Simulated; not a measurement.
# SiS+ (quartet): PBE, BLYP, r2SCAN, B97M-V, PBE0, B3LYP, wB97M-V, B2PLYP over vertical gaps between states, def2-QZVPP

How well do these functionals follow the top wave-function level for SiS+ (quartet) over vertical gaps between states?

Computed with an electronic-structure code, Gaussian basis. Level: def2-QZVPP, all electrons in the functionals, frozen cores in the correlation of double hybrids and RPA.

Plan: PBE, BLYP, r2SCAN, B97M-V, PBE0, B3LYP, wB97M-V, B2PLYP, at charge 1, quartet; charge 1, doublet; charge 1, sextet.

**1. The system**

The geometry is a PBE0/def2-TZVP stationary point (not a proven minimum).

2 atoms, charge 1, spin multiplicity 4.

Atoms are counted from 1 here; the program's logs count them from 0.

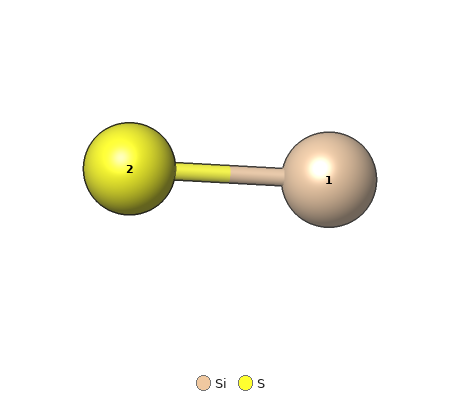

The geometry (silicon light orange, sulfur yellow); atoms are numbered from 1 in the order of the file.

No dispersion term is added; B97M-V, wB97M-V hold VV10 nonlocal correlation. B3LYP takes the VWN-RPA correlation.

The geometry shown and the zero of energy belong to the point charge 1, quartet. The yardstick, UCCSD(T), and other wave-function levels (R restricted, U unrestricted, valence and pair active spaces) come from earlier runs.

**2. PBE, charge 1, quartet**

The input, in.yaml:

```yaml
crystal:
  periodic: [false, false, false]
  atoms:
    - {symbol: Si, position_ang: [0.000000, 0.000000, 0.000000]}
    - {symbol: S, position_ang: [0.000000, 0.000000, 2.144800]}
basis:
  gaussian: {orbitals: "def2-QZVPP.json"}
total_charge: 1
magnetization: {spin_polarized: true, initial_magnetization: 3}
hamiltonian: {xc: {name: PBE}}
output: {orbitals: {seedname: orbitals}}
```

Started as:

```sh
$ dft run in.yaml --threads 1 --pin off --events-out ev --progress --plain --max-ram 2393MiB
```

Log:

```text
Functional definition: PBE
  name "PBE"
  cite "Perdew, Burke & Ernzerhof, Phys. Rev. Lett. 77, 3865 (1996) doi:10.1103/PhysRevLett.77.3865"
  parent pbe
  parameter kappa = 0.804
  parameter beta = 0.06672455060314922
  exchange = pbe_x(kappa = kappa, mu = beta*pi^2/3)
  correlation = pbe_c(beta = beta)
677 factors; their error is unknown
mean field evaluation 1: about -18688.2355 eV, gradient 2.6e1 eV
mean field evaluation 2: about -18663.7669 eV, gradient 5.7e1 eV
mean field evaluation 4: about -18691.9459 eV, gradient 1.0e1 eV
mean field evaluation 8: about -18692.6607 eV, gradient 1.1e-1 eV
mean field evaluation 16: about -18692.6609 eV, gradient 5.1e-5 eV
mean field evaluation 32: about -18692.0484 eV, gradient 6.2e0 eV
mean field evaluation 64: about -18692.1363 eV, gradient 1.1e0 eV
mean field evaluation 96: about -18692.3028 eV, gradient 7.4e-2 eV
mean field -18692.66089941 eV, -686.9426177128 hartree, gradient 4.2e-6 eV, S^2 3.757004; 11 other end points of the search recorded, 0 dependent functions left out
reference -18692.66093889 eV, -686.9426191636 hartree; 16, 13 occupied and 124, 127 virtual orbitals, 677 factors
Total energy: -18692.66093889 eV, -686.9426191636 hartree
```

Run time: 16 s. Hardware: 1 thread of Arm Neoverse V2, shared host; peak memory 0.27 GiB.

From the report: ⟨S²⟩ of the determinant 3.757 (pure quartet: 3.75).

**3. PBE, charge 1, doublet**

in.yaml, as its differences from that of step 2:

```diff
@@ -8,3 +8,3 @@
 total_charge: 1
-magnetization: {spin_polarized: true, initial_magnetization: 3}
+magnetization: {spin_polarized: true, initial_magnetization: 1}
 hamiltonian: {xc: {name: PBE}}
```

Launched as before.

Log:

```text
Functional definition: PBE
  name "PBE"
  cite "Perdew, Burke & Ernzerhof, Phys. Rev. Lett. 77, 3865 (1996) doi:10.1103/PhysRevLett.77.3865"
  parent pbe
  parameter kappa = 0.804
  parameter beta = 0.06672455060314922
  exchange = pbe_x(kappa = kappa, mu = beta*pi^2/3)
  correlation = pbe_c(beta = beta)
677 factors; their error is unknown
mean field evaluation 1: about -18683.2492 eV, gradient 4.1e1 eV
mean field evaluation 2: about -18559.7490 eV, gradient 1.1e2 eV
mean field evaluation 4: about -18694.7291 eV, gradient 9.2e0 eV
mean field evaluation 8: about -18695.3770 eV, gradient 1.4e-1 eV
mean field evaluation 16: about -18695.3737 eV, gradient 2.9e-4 eV
mean field evaluation 32: about -18694.9994 eV, gradient 4.6e-6 eV
mean field evaluation 64: about -18695.2786 eV, gradient 6.4e-1 eV
mean field -18695.37371275 eV, -687.0423117641 hartree, gradient 7.3e-6 eV, S^2 0.755683; 7 other end points of the search recorded, 0 dependent functions left out
reference -18695.37374627 eV, -687.0423129960 hartree; 15, 14 occupied and 125, 126 virtual orbitals, 677 factors
Total energy: -18695.37374627 eV, -687.0423129960 hartree
```

Run time: 10 s. Hardware: 1 thread of Arm Neoverse V2, shared host.

From the report: ⟨S²⟩ of the determinant 0.756 (pure doublet: 0.75).

From charge 1, quartet: -62.6 kcal/mol.

**4. PBE, charge 1, sextet**

in.yaml, as its differences from that of step 3:

```diff
@@ -8,3 +8,3 @@
 total_charge: 1
-magnetization: {spin_polarized: true, initial_magnetization: 1}
+magnetization: {spin_polarized: true, initial_magnetization: 5}
 hamiltonian: {xc: {name: PBE}}
```

Launched as before.

Log:

```text
Functional definition: PBE
  name "PBE"
  cite "Perdew, Burke & Ernzerhof, Phys. Rev. Lett. 77, 3865 (1996) doi:10.1103/PhysRevLett.77.3865"
  parent pbe
  parameter kappa = 0.804
  parameter beta = 0.06672455060314922
  exchange = pbe_x(kappa = kappa, mu = beta*pi^2/3)
  correlation = pbe_c(beta = beta)
677 factors; their error is unknown
mean field evaluation 1: about -18688.1000 eV, gradient 1.6e1 eV
mean field evaluation 2: about -18688.2428 eV, gradient 1.6e1 eV
mean field evaluation 4: about -18689.4907 eV, gradient 1.9e0 eV
mean field evaluation 8: about -18689.5123 eV, gradient 2.0e-2 eV
mean field -18689.51226074 eV, -686.8269073758 hartree, gradient 2.2e-5 eV, S^2 8.753728; 0 other end points of the search recorded, 0 dependent functions left out
reference -18689.51230395 eV, -686.8269089639 hartree; 17, 12 occupied and 123, 128 virtual orbitals, 677 factors
Total energy: -18689.51230395 eV, -686.8269089639 hartree
```

Run time: 2.4 s. Hardware: 1 thread of Arm Neoverse V2, shared host.

From the report: ⟨S²⟩ of the determinant 8.754 (pure sextet: 8.75).

From charge 1, quartet: +72.6 kcal/mol.

**5. BLYP, charge 1, quartet**

in.yaml, as its differences from that of step 4:

```diff
@@ -8,4 +8,3 @@
 total_charge: 1
-magnetization: {spin_polarized: true, initial_magnetization: 5}
-hamiltonian: {xc: {name: PBE}}
-output: {orbitals: {seedname: orbitals}}
+magnetization: {spin_polarized: true, initial_magnetization: 3}
+hamiltonian: {xc: {name: BLYP}}
```

The command is unchanged.

Log, shortened:

```text
Functional definition: BLYP
  name "BLYP"
  cite "Becke, Phys. Rev. A 38, 3098 (1988) doi:10.1103/PhysRevA.38.3098"
  cite "Lee, Yang & Parr, Phys. Rev. B 37, 785 (1988) doi:10.1103/PhysRevB.37.785"
[...]
677 factors; their error is unknown
[...]
mean field -18701.63664682 eV, -687.2724703460 hartree, gradient 9.9e-6 eV, S^2 3.755336; 12 other end points of the search recorded, 0 dependent functions left out
reference -18701.63690883 eV, -687.2724799746 hartree; 16, 13 occupied and 124, 127 virtual orbitals, 677 factors
Total energy: -18701.63690883 eV, -687.2724799746 hartree
```

Run time: 18 s. Hardware: 1 thread of Arm Neoverse V2, shared host; peak memory 0.27 GiB.

From the report: ⟨S²⟩ of the determinant 3.755 (pure quartet: 3.75).

**6. BLYP, charge 1, doublet**

in.yaml, as its differences from that of step 5:

```diff
@@ -8,3 +8,3 @@
 total_charge: 1
-magnetization: {spin_polarized: true, initial_magnetization: 3}
+magnetization: {spin_polarized: true, initial_magnetization: 1}
 hamiltonian: {xc: {name: BLYP}}
```

Same command.

Log, shortened:

```text
Functional definition: BLYP
  name "BLYP"
  cite "Becke, Phys. Rev. A 38, 3098 (1988) doi:10.1103/PhysRevA.38.3098"
  cite "Lee, Yang & Parr, Phys. Rev. B 37, 785 (1988) doi:10.1103/PhysRevB.37.785"
[...]
677 factors; their error is unknown
[...]
mean field -18704.51117003 eV, -687.3781071254 hartree, gradient 1.1e-5 eV, S^2 0.754566; 7 other end points of the search recorded, 0 dependent functions left out
reference -18704.51142491 eV, -687.3781164924 hartree; 15, 14 occupied and 125, 126 virtual orbitals, 677 factors
Total energy: -18704.51142491 eV, -687.3781164924 hartree
```

Wall time 13 s (1 thread of Arm Neoverse V2, shared host).

From the report: ⟨S²⟩ of the determinant 0.755 (pure doublet: 0.75).

From charge 1, quartet: -66.3 kcal/mol.

**7. BLYP, charge 1, sextet**

in.yaml, as its differences from that of step 6:

```diff
@@ -8,3 +8,3 @@
 total_charge: 1
-magnetization: {spin_polarized: true, initial_magnetization: 1}
+magnetization: {spin_polarized: true, initial_magnetization: 5}
 hamiltonian: {xc: {name: BLYP}}
```

Launched as before.

Log:

```text
Functional definition: BLYP
  name "BLYP"
  cite "Becke, Phys. Rev. A 38, 3098 (1988) doi:10.1103/PhysRevA.38.3098"
  cite "Lee, Yang & Parr, Phys. Rev. B 37, 785 (1988) doi:10.1103/PhysRevB.37.785"
  parameter beta = 0.0042
  parameter a = 0.04918
  parameter b = 0.132
  parameter c = 0.2533
  parameter d = 0.349
  exchange = b88_x(beta = beta)
  correlation = lyp_c(a = a, b = b, c = c, d = d)
677 factors; their error is unknown
mean field evaluation 1: about -18696.7224 eV, gradient 1.7e1 eV
mean field evaluation 2: about -18696.8054 eV, gradient 1.7e1 eV
mean field evaluation 4: about -18698.1801 eV, gradient 1.8e0 eV
mean field evaluation 8: about -18698.1996 eV, gradient 2.2e-2 eV
mean field -18698.19959565 eV, -687.1461610454 hartree, gradient 1.9e-5 eV, S^2 8.752848; 0 other end points of the search recorded, 0 dependent functions left out
reference -18698.19986069 eV, -687.1461707851 hartree; 17, 12 occupied and 123, 128 virtual orbitals, 677 factors
Total energy: -18698.19986069 eV, -687.1461707851 hartree
```

It took 2.8 s on 1 thread of Arm Neoverse V2, shared host.

From the report: ⟨S²⟩ of the determinant 8.753 (pure sextet: 8.75).

From charge 1, quartet: +79.3 kcal/mol.

**8. r2SCAN, charge 1, quartet**

in.yaml, as its differences from that of step 7:

```diff
@@ -8,3 +8,3 @@
 total_charge: 1
-magnetization: {spin_polarized: true, initial_magnetization: 5}
-hamiltonian: {xc: {name: BLYP}}
+magnetization: {spin_polarized: true, initial_magnetization: 3}
+hamiltonian: {xc: {name: r2SCAN}}
```

Launched as before.

Log, shortened:

```text
Functional definition: r2SCAN
  name "r2SCAN"
  cite "Furness, Kaplan, Ning, Perdew & Sun, J. Phys. Chem. Lett. 11, 8208 (2020) doi:10.1021/acs.jpclett.0c02405"
  cite "Furness, Kaplan, Ning, Perdew & Sun, J. Phys. Chem. Lett. 11, 9248 (2020) doi:10.1021/acs.jpclett.0c03077"
  parent r2scan
[...]
677 factors; their error is unknown
[...]
mean field -18699.73538697 eV, -687.2026003353 hartree, gradient 2.1e-5 eV, S^2 3.764454; 12 other end points of the search recorded, 0 dependent functions left out
reference -18699.73540244 eV, -687.2026009038 hartree; 16, 13 occupied and 124, 127 virtual orbitals, 677 factors
Total energy: -18699.73540244 eV, -687.2026009038 hartree
```

It took 49 s on 1 thread of Arm Neoverse V2, shared host; peak memory 0.29 GiB.

From the report: ⟨S²⟩ of the determinant 3.764 (pure quartet: 3.75).

**9. r2SCAN, charge 1, doublet**

in.yaml, as its differences from that of step 8:

```diff
@@ -8,3 +8,3 @@
 total_charge: 1
-magnetization: {spin_polarized: true, initial_magnetization: 3}
+magnetization: {spin_polarized: true, initial_magnetization: 1}
 hamiltonian: {xc: {name: r2SCAN}}
```

Same command.

Log, shortened:

```text
Functional definition: r2SCAN
  name "r2SCAN"
  cite "Furness, Kaplan, Ning, Perdew & Sun, J. Phys. Chem. Lett. 11, 8208 (2020) doi:10.1021/acs.jpclett.0c02405"
  cite "Furness, Kaplan, Ning, Perdew & Sun, J. Phys. Chem. Lett. 11, 9248 (2020) doi:10.1021/acs.jpclett.0c03077"
  parent r2scan
[...]
677 factors; their error is unknown
[...]
mean field -18702.26070057 eV, -687.2954038984 hartree, gradient 9.1e-6 eV, S^2 0.761038; 7 other end points of the search recorded, 0 dependent functions left out
reference -18702.26071384 eV, -687.2954043861 hartree; 15, 14 occupied and 125, 126 virtual orbitals, 677 factors
Total energy: -18702.26071384 eV, -687.2954043861 hartree
```

Run time: 35 s. Hardware: 1 thread of Arm Neoverse V2, shared host; peak memory 0.29 GiB.

From the report: ⟨S²⟩ of the determinant 0.761 (pure doublet: 0.75).

From charge 1, quartet: -58.2 kcal/mol.

**10. r2SCAN, charge 1, sextet**

in.yaml, as its differences from that of step 9:

```diff
@@ -8,3 +8,3 @@
 total_charge: 1
-magnetization: {spin_polarized: true, initial_magnetization: 1}
+magnetization: {spin_polarized: true, initial_magnetization: 5}
 hamiltonian: {xc: {name: r2SCAN}}
```

Same command.

Log:

```text
Functional definition: r2SCAN
  name "r2SCAN"
  cite "Furness, Kaplan, Ning, Perdew & Sun, J. Phys. Chem. Lett. 11, 8208 (2020) doi:10.1021/acs.jpclett.0c02405"
  cite "Furness, Kaplan, Ning, Perdew & Sun, J. Phys. Chem. Lett. 11, 9248 (2020) doi:10.1021/acs.jpclett.0c03077"
  parent r2scan
  parameter k0 = 0.174
  parameter k1 = 0.065
  parameter a1 = 4.9479
  exchange = r2scan_x(k0 = k0, k1 = k1, a1 = a1)
  correlation = r2scan_c
677 factors; their error is unknown
mean field evaluation 1: about -18695.6434 eV, gradient 1.5e1 eV
mean field evaluation 2: about -18696.1981 eV, gradient 1.2e1 eV
mean field evaluation 4: about -18696.8623 eV, gradient 1.1e0 eV
mean field evaluation 8: about -18696.8625 eV, gradient 4.4e-2 eV
mean field evaluation 16: about -18696.8625 eV, gradient 1.5e-5 eV
mean field -18696.86247791 eV, -687.0970228747 hartree, gradient 1.5e-5 eV, S^2 8.757870; 0 other end points of the search recorded, 0 dependent functions left out
reference -18696.86249486 eV, -687.0970234977 hartree; 17, 12 occupied and 123, 128 virtual orbitals, 677 factors
Total energy: -18696.86249486 eV, -687.0970234977 hartree
```

Run time: 6.5 s. Hardware: 1 thread of Arm Neoverse V2, shared host.

From the report: ⟨S²⟩ of the determinant 8.758 (pure sextet: 8.75).

From charge 1, quartet: +66.3 kcal/mol.

**11. B97M-V, charge 1, quartet**

in.yaml, as its differences from that of step 10:

```diff
@@ -8,3 +8,3 @@
 total_charge: 1
-magnetization: {spin_polarized: true, initial_magnetization: 5}
-hamiltonian: {xc: {name: r2SCAN}}
+magnetization: {spin_polarized: true, initial_magnetization: 3}
+hamiltonian: {xc: {name: B97M-V}}
```

The command is unchanged.

Log, shortened:

```text
Functional definition: B97M-V
  name "B97M-V"
  cite "Mardirossian & Head-Gordon, J. Chem. Phys. 142, 074111 (2015) doi:10.1063/1.4907719"
  cite "Becke, J. Chem. Phys. 107, 8554 (1997) doi:10.1063/1.475007"
  cite "Vydrov & Van Voorhis, J. Chem. Phys. 133, 244103 (2010) doi:10.1063/1.3521275"
  # Of w^i u^j: cxij and so on, Table III.
[...]
  gx(w, u) = cx00 + cx01*u + cx02*u^2 + (cx10 + cx11*u)*w
  gss(w, u) = css00 + css02*u^2 + css10*w + (css32*w^3 + css42*w^4)*u^2
  gos(w, u) = cos00 + cos01*u + cos03*u^3 + cos10*w + cos32*w^3*u^2
[...]
      + integral(e_c_pw_mod_opposite_spin*gos(b97_w_opposite, b97_u_opposite)) + vv10(b, c)
677 factors; their error is unknown
[...]
mean field -18696.15510583 eV, -687.0710274300 hartree, gradient 8.1e-6 eV, S^2 3.757864; 11 other end points of the search recorded, 0 dependent functions left out
reference -18696.15516170 eV, -687.0710294833 hartree; 16, 13 occupied and 124, 127 virtual orbitals, 677 factors
Total energy: -18696.15516170 eV, -687.0710294833 hartree
```

It took 48 s on 1 thread of Arm Neoverse V2, shared host; peak memory 0.34 GiB.

From the report: ⟨S²⟩ of the determinant 3.758 (pure quartet: 3.75).

**12. B97M-V, charge 1, doublet**

in.yaml, as its differences from that of step 11:

```diff
@@ -8,3 +8,3 @@
 total_charge: 1
-magnetization: {spin_polarized: true, initial_magnetization: 3}
+magnetization: {spin_polarized: true, initial_magnetization: 1}
 hamiltonian: {xc: {name: B97M-V}}
```

The command is unchanged.

Log, shortened:

```text
Functional definition: B97M-V
  name "B97M-V"
  cite "Mardirossian & Head-Gordon, J. Chem. Phys. 142, 074111 (2015) doi:10.1063/1.4907719"
  cite "Becke, J. Chem. Phys. 107, 8554 (1997) doi:10.1063/1.475007"
  cite "Vydrov & Van Voorhis, J. Chem. Phys. 133, 244103 (2010) doi:10.1063/1.3521275"
  # Of w^i u^j: cxij and so on, Table III.
[...]
  gx(w, u) = cx00 + cx01*u + cx02*u^2 + (cx10 + cx11*u)*w
  gss(w, u) = css00 + css02*u^2 + css10*w + (css32*w^3 + css42*w^4)*u^2
  gos(w, u) = cos00 + cos01*u + cos03*u^3 + cos10*w + cos32*w^3*u^2
[...]
      + integral(e_c_pw_mod_opposite_spin*gos(b97_w_opposite, b97_u_opposite)) + vv10(b, c)
677 factors; their error is unknown
[...]
mean field -18698.99987241 eV, -687.1755706738 hartree, gradient 1.3e-5 eV, S^2 0.757879; 6 other end points of the search recorded, 0 dependent functions left out
reference -18698.99992226 eV, -687.1755725056 hartree; 15, 14 occupied and 125, 126 virtual orbitals, 677 factors
Total energy: -18698.99992226 eV, -687.1755725056 hartree
```

Run time: 30 s. Hardware: 1 thread of Arm Neoverse V2, shared host; peak memory 0.3 GiB.

From the report: ⟨S²⟩ of the determinant 0.758 (pure doublet: 0.75).

From charge 1, quartet: -65.6 kcal/mol.

**13. B97M-V, charge 1, sextet**

in.yaml, as its differences from that of step 12:

```diff
@@ -8,3 +8,3 @@
 total_charge: 1
-magnetization: {spin_polarized: true, initial_magnetization: 1}
+magnetization: {spin_polarized: true, initial_magnetization: 5}
 hamiltonian: {xc: {name: B97M-V}}
```

The command is unchanged.

Log, shortened:

```text
Functional definition: B97M-V
  name "B97M-V"
  cite "Mardirossian & Head-Gordon, J. Chem. Phys. 142, 074111 (2015) doi:10.1063/1.4907719"
  cite "Becke, J. Chem. Phys. 107, 8554 (1997) doi:10.1063/1.475007"
  cite "Vydrov & Van Voorhis, J. Chem. Phys. 133, 244103 (2010) doi:10.1063/1.3521275"
  # Of w^i u^j: cxij and so on, Table III.
[...]
  gx(w, u) = cx00 + cx01*u + cx02*u^2 + (cx10 + cx11*u)*w
  gss(w, u) = css00 + css02*u^2 + css10*w + (css32*w^3 + css42*w^4)*u^2
  gos(w, u) = cos00 + cos01*u + cos03*u^3 + cos10*w + cos32*w^3*u^2
[...]
      + integral(e_c_pw_mod_opposite_spin*gos(b97_w_opposite, b97_u_opposite)) + vv10(b, c)
677 factors; their error is unknown
[...]
mean field -18693.01724688 eV, -686.9557132406 hartree, gradient 2.7e-5 eV, S^2 8.756093; 0 other end points of the search recorded, 0 dependent functions left out
reference -18693.01730631 eV, -686.9557154249 hartree; 17, 12 occupied and 123, 128 virtual orbitals, 677 factors
Total energy: -18693.01730631 eV, -686.9557154249 hartree
```

It took 8.5 s on 1 thread of Arm Neoverse V2, shared host.

From the report: ⟨S²⟩ of the determinant 8.756 (pure sextet: 8.75).

From charge 1, quartet: +72.4 kcal/mol.

**14. PBE0, charge 1, quartet**

in.yaml, as its differences from that of step 13:

```diff
@@ -8,3 +8,4 @@
 total_charge: 1
-magnetization: {spin_polarized: true, initial_magnetization: 5}
-hamiltonian: {xc: {name: B97M-V}}
+magnetization: {spin_polarized: true, initial_magnetization: 3}
+hamiltonian: {xc: {name: PBE0}}
+output: {orbitals: {seedname: orbitals}}
```

The command is unchanged.

Log:

```text
Functional definition: PBE0
  name "PBE0"
  cite "Adamo & Barone, J. Chem. Phys. 110, 6158 (1999) doi:10.1063/1.478522"
  cite "Perdew, Burke & Ernzerhof, Phys. Rev. Lett. 77, 3865 (1996) doi:10.1103/PhysRevLett.77.3865"
  parent pbe
  parameter a = 0.25
  parameter kappa = 0.804
  parameter beta = 0.06672455060314922
  exchange = (1 - a)*pbe_x(kappa = kappa, mu = beta*pi^2/3) + a*exact_x
  correlation = pbe_c(beta = beta)
745 factors; their error is unknown
mean field evaluation 1: about -18690.9455 eV, gradient 2.1e1 eV
mean field evaluation 2: about -18683.7725 eV, gradient 3.8e1 eV
mean field evaluation 4: about -18693.6568 eV, gradient 3.0e0 eV
mean field evaluation 8: about -18693.7277 eV, gradient 1.0e-1 eV
mean field evaluation 16: about -18693.7278 eV, gradient 6.6e-5 eV
mean field evaluation 32: about -18693.7278 eV, gradient 9.0e-5 eV
mean field -18694.07004555 eV, -686.9944028782 hartree, gradient 1.8e-5 eV, S^2 3.760776; 5 other end points of the search recorded, 0 dependent functions left out
reference -18694.07007544 eV, -686.9944039765 hartree; 16, 13 occupied and 124, 127 virtual orbitals, 745 factors
Total energy: -18694.07007544 eV, -686.9944039765 hartree
```

It took 17 s on 1 thread of Arm Neoverse V2, shared host; peak memory 0.31 GiB.

From the report: ⟨S²⟩ of the determinant 3.761 (pure quartet: 3.75).

**15. PBE0, charge 1, doublet**

in.yaml, as its differences from that of step 14:

```diff
@@ -8,3 +8,3 @@
 total_charge: 1
-magnetization: {spin_polarized: true, initial_magnetization: 3}
+magnetization: {spin_polarized: true, initial_magnetization: 1}
 hamiltonian: {xc: {name: PBE0}}
```

Same command.

Log, shortened:

```text
Functional definition: PBE0
  name "PBE0"
  cite "Adamo & Barone, J. Chem. Phys. 110, 6158 (1999) doi:10.1063/1.478522"
  cite "Perdew, Burke & Ernzerhof, Phys. Rev. Lett. 77, 3865 (1996) doi:10.1103/PhysRevLett.77.3865"
  parent pbe
[...]
745 factors; their error is unknown
[...]
mean field -18696.71335792 eV, -687.0915428161 hartree, gradient 1.3e-5 eV, S^2 0.757179; 5 other end points of the search recorded, 0 dependent functions left out
reference -18696.71338318 eV, -687.0915437444 hartree; 15, 14 occupied and 125, 126 virtual orbitals, 745 factors
Total energy: -18696.71338318 eV, -687.0915437444 hartree
```

It took 16 s on 1 thread of Arm Neoverse V2, shared host; peak memory 0.27 GiB.

From the report: ⟨S²⟩ of the determinant 0.757 (pure doublet: 0.75).

From charge 1, quartet: -61.0 kcal/mol.

[end of part 1 of 2]
